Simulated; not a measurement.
# Bands by layer and vacuum level of bilayer ZrS3, part 3 of 3

Wanted: the bands by layer, the work function or ionisation potential, and valence spectra of bilayer ZrS3.

DFT, PBEsol, plane-wave PAW, default files, scalar-relativistic (the session's first sound run).

So far, gap on the k-mesh (eV): step 3 (relaxation) 1.15; step 4 (layer-resolved bands, DOS and potential) 1.15.

## (5) With spin–orbit coupling

This step: DFT, PBEsol, plane-wave PAW, default files, with spin-orbit coupling.

Spin–orbit coupling splits and shifts levels of heavy atoms, so the bands are solved again with spinors.

Input file input.yaml:

```yaml
crystal:
  lattice:
    - [5.178484273, 0.0, 0.0]
    - [0.0, 3.65162466, 0.0]
    - [0.0, 0.0, 30.0328272852]
  atoms:
    - { symbol: S, position: [0.714915741, 0.25, 0.7361459329] }
    - { symbol: S, position: [0.1163132959, 0.25, 0.7362029797] }
    - { symbol: Zr, position: [0.9158205799, 0.75, 0.6852219688] }
    - { symbol: S, position: [0.4162930273, 0.75, 0.6576019763] }
    - { symbol: S, position: [0.9158426308, 0.25, 0.6240481147] }
    - { symbol: Zr, position: [0.4165423084, 0.25, 0.5964676481] }
    - { symbol: S, position: [0.2110741896, 0.75, 0.5468435072] }
    - { symbol: S, position: [0.6116240916, 0.75, 0.5447278469] }
    - { symbol: S, position: [0.9294703306, 0.25, 0.4552721531] }
    - { symbol: S, position: [0.3300202325, 0.25, 0.4531564928] }
    - { symbol: Zr, position: [0.1245521137, 0.75, 0.4035323519] }
    - { symbol: S, position: [0.6252517913, 0.75, 0.3759518853] }
    - { symbol: S, position: [0.1248013948, 0.25, 0.3423980237] }
    - { symbol: Zr, position: [0.6252738423, 0.25, 0.3147780312] }
    - { symbol: S, position: [0.4247811263, 0.75, 0.2637970203] }
    - { symbol: S, position: [0.8261786811, 0.75, 0.2638540671] }
kpoints:
  mp_grid: { grid: [6, 8, 1] }
  band_path:
    path:
      - [0.5, 0.0, 0.0]
      - [0.0, 0.0, 0.0]
      - [0.0, 0.5, 0.0]
      - [0.5, 0.5, 0.0]
      - [0.5, 0.0, 0.0]
    npoints: 15
scf:
  occupations: { method: fermi_dirac, width: 0.02 }
  n_extra_bands: 36
hamiltonian:
  xc: pbesol
  pseudopotentials: { kind: paw_fr }
output:
  forces: true
  write_potential: true
  volumetric_format: []
  fatbands: true
magnetization:
  noncollinear: true
  spin_orbit: true
```

Command:

```bash
dft run input.yaml --threads 4 --pin off --max-ram 14336MiB --backend cpu --events-out ev --progress --plain --runs-dir out
```

Numbers of over 12 decimals in the logs are rounded to 6 here.

Output:

```text
[...]
non-collinear run that drives no moment, with spin-orbit: no starting moment large enough to seed its density (crystal.atoms[].spin), no starting occupations that ask for one, no magnetisation constraint and no magnetic field, so the semilocal B_xc is pinned to zero
Crystal: 16 atoms, lattice volume = 567.917 Å³
Basis set: ecut = 420 eV, 11125 PW (Γ), exchange–correlation on 72×50×432 points (8 copies of the dense FFT grid, shifted against one another)
Bands: 156, of which v1, the nominal top of the filled ones, is band 120 counted from 1 (119 counted from 0)
Symmetry: 4 space group operations + 4 with time reversal
[...]
k-points: 20 of 48
Projection manifold: j_resolved (fully-relativistic pseudo-atomic orbitals)
[...]
SCF iter   1: F=—  HF=-27160.012625 eV  |F-HF|=—  |Δ(HF+E_count)|=         —  Δρ=3.31e-2  dr2=9.58e0  dr2_m=0.00e0 (ungated)  ethr=3.10e-3  |M|=0.00e0 ∫|m|=0.00e0 μB  |m|>n=0.0e0 m-floor=0.0e0 τ_xc=0.0e0  β_m=0.30  ⟨swp⟩=8.1  Hψ=9064  notcnv=0  defer=16
[...]
spin=Noncollinear: Resta preconditioning applied to the charge; magnetization (m_x, m_y, m_z) channels mix plain (no charge-response kernel on spin).
SCF iter   2: F=—  HF=-27158.143923 eV  |F-HF|=—  |Δ(HF+E_count)|=    1.87e0  Δρ=2.16e-2  dr2=3.48e0  dr2_m=0.00e0 (ungated)  ethr=3.10e-3  |M|=0.00e0 ∫|m|=0.00e0 μB  |m|>n=0.0e0 m-floor=0.0e0 τ_xc=0.0e0  β_m=0.52  ⟨swp⟩=2.6  Hψ=2500  notcnv=0  defer=550
[...]
SCF iter  11: F=-27157.182148 eV  HF=-27157.182148 eV  |F-HF|=1.51e-8  |Δ(HF+E_count)|=   1.09e-9  Δρ=1.16e-6  dr2=2.41e-8  dr2_m=0.00e0 (ungated)  ethr=8.33e-11  |M|=0.00e0 ∫|m|=0.00e0 μB  |m|>n=0.0e0 m-floor=0.0e0 τ_xc=0.0e0  ⟨swp⟩=19.6  Hψ=14007  notcnv=0
SCF 1 converged in 11 iterations: F = -27157.182148 eV  dr2 = 2.41e-8
[...]
SCF converged after 11 iterations
Magnetization: |M| = 0.0000 μB,  M = (+0.0000, +0.0000, +0.0000) μB
Absolute magnetization: 0.0000 μB (∫|m|)
  site 0: m = (+0.0000, +0.0000, +0.0000) μB, |m| = 0.0000 μB  (R = 0.86 Å)
  site 1: m = (+0.0000, +0.0000, +0.0000) μB, |m| = 0.0000 μB  (R = 0.86 Å)
  site 2: m = (+0.0000, +0.0000, +0.0000) μB, |m| = 0.0000 μB  (R = 1.07 Å)
  site 3: m = (+0.0000, +0.0000, +0.0000) μB, |m| = 0.0000 μB  (R = 1.07 Å)
  site 4: m = (+0.0000, +0.0000, +0.0000) μB, |m| = 0.0000 μB  (R = 1.07 Å)
  site 5: m = (+0.0000, +0.0000, +0.0000) μB, |m| = 0.0000 μB  (R = 1.07 Å)
  site 6: m = (+0.0000, +0.0000, +0.0000) μB, |m| = 0.0000 μB  (R = 0.86 Å)
  site 7: m = (+0.0000, +0.0000, +0.0000) μB, |m| = 0.0000 μB  (R = 0.86 Å)
  site 8: m = (+0.0000, +0.0000, +0.0000) μB, |m| = 0.0000 μB  (R = 0.86 Å)
  site 9: m = (+0.0000, +0.0000, +0.0000) μB, |m| = 0.0000 μB  (R = 0.86 Å)
  site 10: m = (+0.0000, +0.0000, +0.0000) μB, |m| = 0.0000 μB  (R = 1.07 Å)
  site 11: m = (+0.0000, +0.0000, +0.0000) μB, |m| = 0.0000 μB  (R = 1.07 Å)
  site 12: m = (+0.0000, +0.0000, +0.0000) μB, |m| = 0.0000 μB  (R = 1.07 Å)
  site 13: m = (+0.0000, +0.0000, +0.0000) μB, |m| = 0.0000 μB  (R = 1.07 Å)
  site 14: m = (+0.0000, +0.0000, +0.0000) μB, |m| = 0.0000 μB  (R = 0.86 Å)
  site 15: m = (+0.0000, +0.0000, +0.0000) μB, |m| = 0.0000 μB  (R = 0.86 Å)
Free energy (F): -27157.182148 eV
[...]
Internal energy: -27157.182148 eV  (E = F + TS)
E sigma→0 (E₀):  -27157.182148 eV
Fermi energy:    2.402251 eV
[...]
--- Forces (eV/Å), atoms counted from 1 ---
  atom   1  S     -0.00317970     0.00000000     0.07489193
  atom   2  S      0.00981433     0.00000000     0.07720495
  atom   3  Zr    -0.00349345     0.00000000     0.07830543
  atom   4  S      0.00299258     0.00000000     0.03988533
  atom   5  S      0.00120469     0.00000000     0.00814189
  atom   6  Zr     0.00192925     0.00000000     0.03102920
  atom   7  S     -0.01271237     0.00000000    -0.00570691
  atom   8  S      0.00494339     0.00000000    -0.00156182
  atom   9  S     -0.00494339     0.00000000     0.00156182
  atom  10  S      0.01271237     0.00000000     0.00570691
  atom  11  Zr    -0.00192925     0.00000000    -0.03102920
  atom  12  S     -0.00120469     0.00000000    -0.00814189
  atom  13  S     -0.00299258     0.00000000    -0.03988533
  atom  14  Zr     0.00349345     0.00000000    -0.07830543
  atom  15  S     -0.00981433     0.00000000    -0.07720495
  atom  16  S      0.00317970     0.00000000    -0.07489193
  max |Σ_I F_I| component: 1.73e-18 eV/Å
--- Band table (eV; the first three rows and the last of 20) ---
  k-point 0: bands = [... 116 lower, 1.7746, 1.7746, 1.8163, 1.8163, 2.9662, 2.9662, 2.9954, 2.9954, ... 32 higher]
  k-point 1: bands = [... 116 lower, 1.5988, 1.5988, 1.6070, 1.6070, 3.3974, 3.3974, 3.3996, 3.3996, ... 32 higher]
  k-point 2: bands = [... 116 lower, 1.2677, 1.2677, 1.2857, 1.2857, 4.1333, 4.1333, 4.1420, 4.1420, ... 32 higher]
  k-point 19: bands = [... 116 lower, 1.0033, 1.0033, 1.0033, 1.0033, 3.5694, 3.5694, 3.5694, 3.5694, ... 32 higher]
```

The job ended after 19 min (4 threads of Arm Neoverse V2, shared host; peak memory 7.5 GiB).

Numbers from this step:

```yaml
free_energy: -27157.1821 eV
fermi_energy: 2.402 eV
gap_on_the_k_mesh: 1.150 eV
gap_on_the_path: 1.149 eV
least_direct_gap_on_the_path: 1.150 eV
valence_top_on_path: 0.0015 eV
ionisation_potential_upper_face: 6.028 eV
upper_vacuum_level_less_the_lowest_empty_level_kohn_sham_affinity: 4.878 eV
ionisation_potential_lower_face: 6.028 eV
```

Electronic bands along the path, in eV, zero at the valence-band maximum; v1 is the highest filled band, c1 the lowest empty one:

| point | v4 | v3 | v2 | v1 | c1 | c2 | c3 | c4 |
| --- | --- | --- | --- | --- | --- | --- | --- | --- |
| X | -0.18 | -0.18 | -0.01 | -0.01 | 1.33 | 1.33 | 1.55 | 1.55 |
| Γ | -0.04 | -0.04 | 0.00 | 0.00 | 1.15 | 1.15 | 1.18 | 1.18 |
| Y | -0.72 | -0.72 | -0.72 | -0.72 | 3.34 | 3.34 | 3.34 | 3.34 |
| S | -0.81 | -0.81 | -0.81 | -0.81 | 1.75 | 1.75 | 1.75 | 1.75 |
| X | -0.18 | -0.18 | -0.01 | -0.01 | 1.33 | 1.33 | 1.55 | 1.55 |

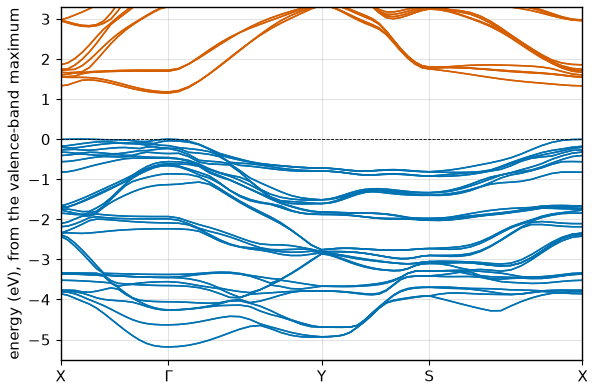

Electronic bands along the path; lines of filled and empty bands in two colours.

The two runs compared:

| quantity | this run | base run | difference |
| --- | --- | --- | --- |
| ionisation potential, upper face (eV) | 6.0281 | 6.0337 | -0.00560 |
| upper vacuum level less the lowest empty level (Kohn–Sham affinity) (eV) | 4.8782 | 4.8793 | -0.00110 |
| gap on the k-mesh (eV) | 1.1499 | 1.1543 | -0.00439 |

On this path the gap is nearly direct (within 0.01 eV), 1.15 eV, with the valence top between X and Γ and the conduction bottom at Γ.

## (6) Density and potential on the grid

This step: DFT, PBEsol, plane-wave PAW, default files, scalar-relativistic.

The density, the localisation function and the potential are written on the grid, to look at the bonding.

input.yaml, as its differences from that of step 5:

```diff
@@ -24,23 +24,13 @@
   mp_grid: { grid: [6, 8, 1] }
-  band_path:
-    path:
-      - [0.5, 0.0, 0.0]
-      - [0.0, 0.0, 0.0]
-      - [0.0, 0.5, 0.0]
-      - [0.5, 0.5, 0.0]
-      - [0.5, 0.0, 0.0]
-    npoints: 15
 scf:
   occupations: { method: fermi_dirac, width: 0.02 }
-  n_extra_bands: 36
+  n_extra_bands: 13
 hamiltonian:
   xc: pbesol
-  pseudopotentials: { kind: paw_fr }
+  pseudopotentials: { kind: paw }
 output:
   forces: true
+  write_density: true
   write_potential: true
-  volumetric_format: []
-  fatbands: true
-magnetization:
-  noncollinear: true
-  spin_orbit: true
+  elf: true
+  volumetric_format: npy
```

Output:

```text
[...]
Crystal: 16 atoms, lattice volume = 567.917 Å³
Basis set: ecut = 420 eV, 11125 PW (Γ), exchange–correlation on 72×50×432 points (8 copies of the dense FFT grid, shifted against one another)
Bands: 73, of which v1, the nominal top of the filled ones, is band 60 counted from 1 (59 counted from 0)
Symmetry: 4 space group operations
[...]
k-points: 20 of 48
[...]
SCF iter   1: F=—  HF=-27153.823260 eV  |F-HF|=—  |Δ(HF+E_count)|=         —  Δρ=5.39e-3  dr2=4.51e-1  ethr=1.77e-3  ⟨swp⟩=8.2  Hψ=6575  notcnv=0  defer=5
[...]
SCF iter   9: F=-27153.768100 eV  HF=-27153.768100 eV  |F-HF|=3.71e-9  |Δ(HF+E_count)|=   1.17e-7  Δρ=1.45e-6  dr2=2.51e-8  ethr=8.33e-11  ⟨swp⟩=19.6  Hψ=12772  notcnv=0
SCF 1 converged in 9 iterations: F = -27153.768100 eV  dr2 = 2.51e-8
[...]
SCF converged after 9 iterations
Free energy (F): -27153.768100 eV
[...]
Internal energy: -27153.768100 eV  (E = F + TS)
E sigma→0 (E₀):  -27153.768100 eV
Fermi energy:    2.397454 eV
[...]
--- Forces (eV/Å), atoms counted from 1 ---
  atom   1  S     -0.00204307     0.00000000     0.07503400
  atom   2  S      0.00868197     0.00000000     0.07735980
  atom   3  Zr    -0.00348525     0.00000000     0.07848679
  atom   4  S      0.00299552     0.00000000     0.04028422
  atom   5  S      0.00123420     0.00000000     0.00769070
  atom   6  Zr     0.00189999     0.00000000     0.03083054
  atom   7  S     -0.01153556     0.00000000    -0.00576592
  atom   8  S      0.00378354     0.00000000    -0.00163855
  atom   9  S     -0.00378354     0.00000000     0.00163855
  atom  10  S      0.01153556     0.00000000     0.00576592
  atom  11  Zr    -0.00189999     0.00000000    -0.03083054
  atom  12  S     -0.00123420     0.00000000    -0.00769070
  atom  13  S     -0.00299552     0.00000000    -0.04028422
  atom  14  Zr     0.00348525     0.00000000    -0.07848679
  atom  15  S     -0.00868197     0.00000000    -0.07735980
  atom  16  S      0.00204307     0.00000000    -0.07503400
  max |Σ_I F_I| component: 4.16e-17 eV/Å
--- Band table (eV; the first three rows and the last of 20) ---
  k-point 0: bands = [... 56 lower, 1.5897, 1.6524, 1.7689, 1.8107, 2.9650, 2.9941, 3.5115, 3.5365, ... 9 higher]
  k-point 1: bands = [... 56 lower, 1.4474, 1.5204, 1.5977, 1.6004, 3.3968, 3.3984, 3.9648, 3.9999, ... 9 higher]
  k-point 2: bands = [... 56 lower, 1.1491, 1.2079, 1.2668, 1.2834, 4.1331, 4.1416, 4.5353, 4.5481, ... 9 higher]
  k-point 19: bands = [... 56 lower, 0.8953, 0.8953, 1.0024, 1.0024, 3.5690, 3.5690, 3.6128, 3.6128, ... 9 higher]
```

Run time: 17 s. Hardware: 4 threads; peak memory 1.7 GiB.

This step gave:

```yaml
free_energy: -27153.7681 eV
fermi_energy: 2.397 eV
gap_on_the_k_mesh: 1.154 eV
ionisation_potential_upper_face: 6.034 eV
upper_vacuum_level_less_the_lowest_empty_level_kohn_sham_affinity: 4.879 eV
ionisation_potential_lower_face: 6.034 eV
```

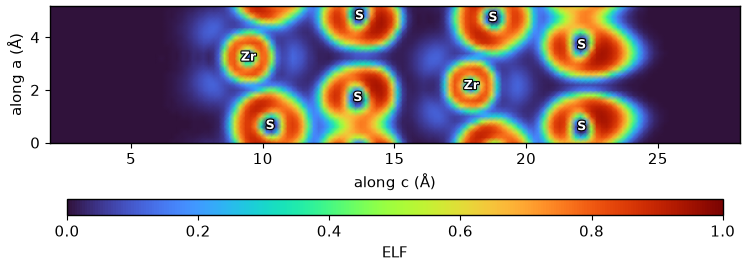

ELF in the ca plane at fractional y = 0.250, with atoms of S and Zr within 0.2 Å of it. It is the smooth field of the valence electrons, not physical close to the nuclei. The far vacuum is left out of the map.

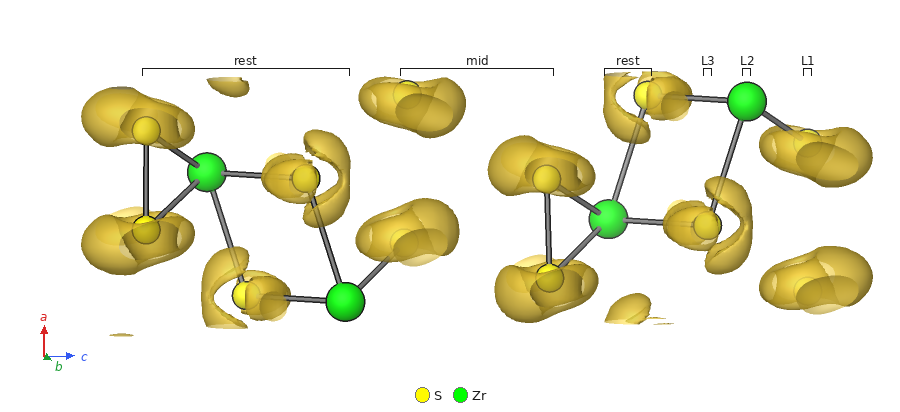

Surface of ELF = 0.85. Bonds to atoms that aren't drawn are left out.

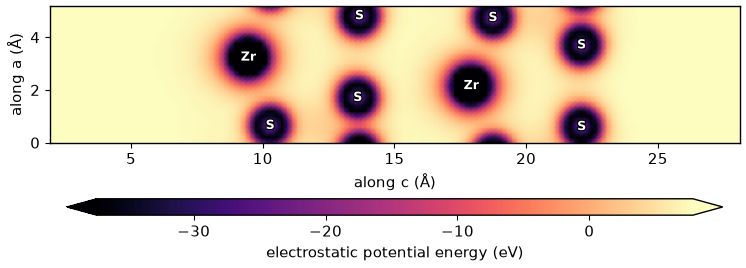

Electrostatic potential energy in the ca plane at fractional y = 0.250, with atoms of S and Zr within 0.2 Å of it. With pseudopotentials it is smooth inside the atoms' cores, unlike the true potential. The far vacuum is left out of the map.

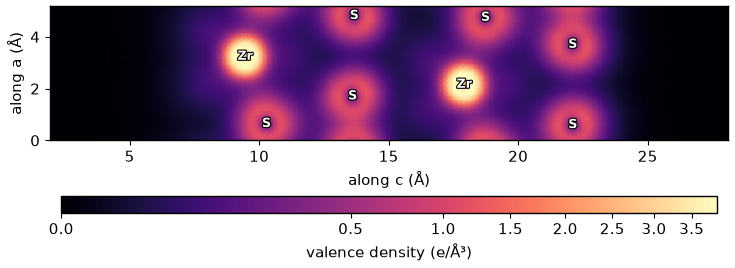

Valence density in the ca plane at fractional y = 0.250, with atoms of S and Zr within 0.2 Å of it. It is the smooth field of the valence electrons, not physical close to the nuclei. The colour scale is stretched toward low values. The far vacuum is left out of the map.

## (7) What came out

```yaml
ionisation_potential: 6.03 eV
electron_affinity_kohn_sham: 4.88 eV
```

What this shows: The valence top of bilayer ZrS3 lies 6.03 eV below the vacuum and the lowest empty level 4.88 eV without spin–orbit coupling (6.03 and 4.88 eV with it). The scalar-relativistic gap is 0.10 eV wider than in the crystal as given, the usual direction, since the bands that disperse along the stacking narrow in few sheets; relaxation of the sheet may add to it. At 21.2 eV the valence spectrum has its highest listed peaks within 8.95 eV at 0.8 eV (S 3p), 1.4 eV (S 3p), 1.8 eV (S 3p), 2.8 eV (S 3p) and 3.7 eV (S 3p). At 1486.7 eV the valence spectrum has its highest listed peaks within 13 eV at 0.8 eV (S 3p), 3.7 eV (S 3p), 10.1 eV (S 3s), 10.5 eV (S 3s) and 11.5 eV (S 3s), and the deeper Zr 4p line at 26.5 eV is higher still (without the spin–orbit splitting that a measurement shows). The shell named is the one with most of the intensity, cross sections included, not always the one with most states there. With spin-orbit coupling on, the ionisation potential stays within 0.02 eV. The structure comes from a computed Materials Project entry, not from a measurement. The in-plane lattice is the parent's, not this functional's own, and band edges are sensitive to such strain. The affinity uses the Kohn–Sham gap, which is too small, so the true affinity is lower and the true ionisation potential usually higher.

[Logs are printed without paths, hosts, clocks, repeated set-up lines and the standing remarks that a program may print on its own settings, such as how far it seeks lower states.]

[Hosts, paths, dates, database ids (printed as entryN), source tags and the programs' standing remarks are cut or masked in the printed files.]

[Maps of the electrostatic potential energy from the program leave out the sawtooth potential of an applied field or a dipole correction, so their vacuum need not be flat; work functions include it.]
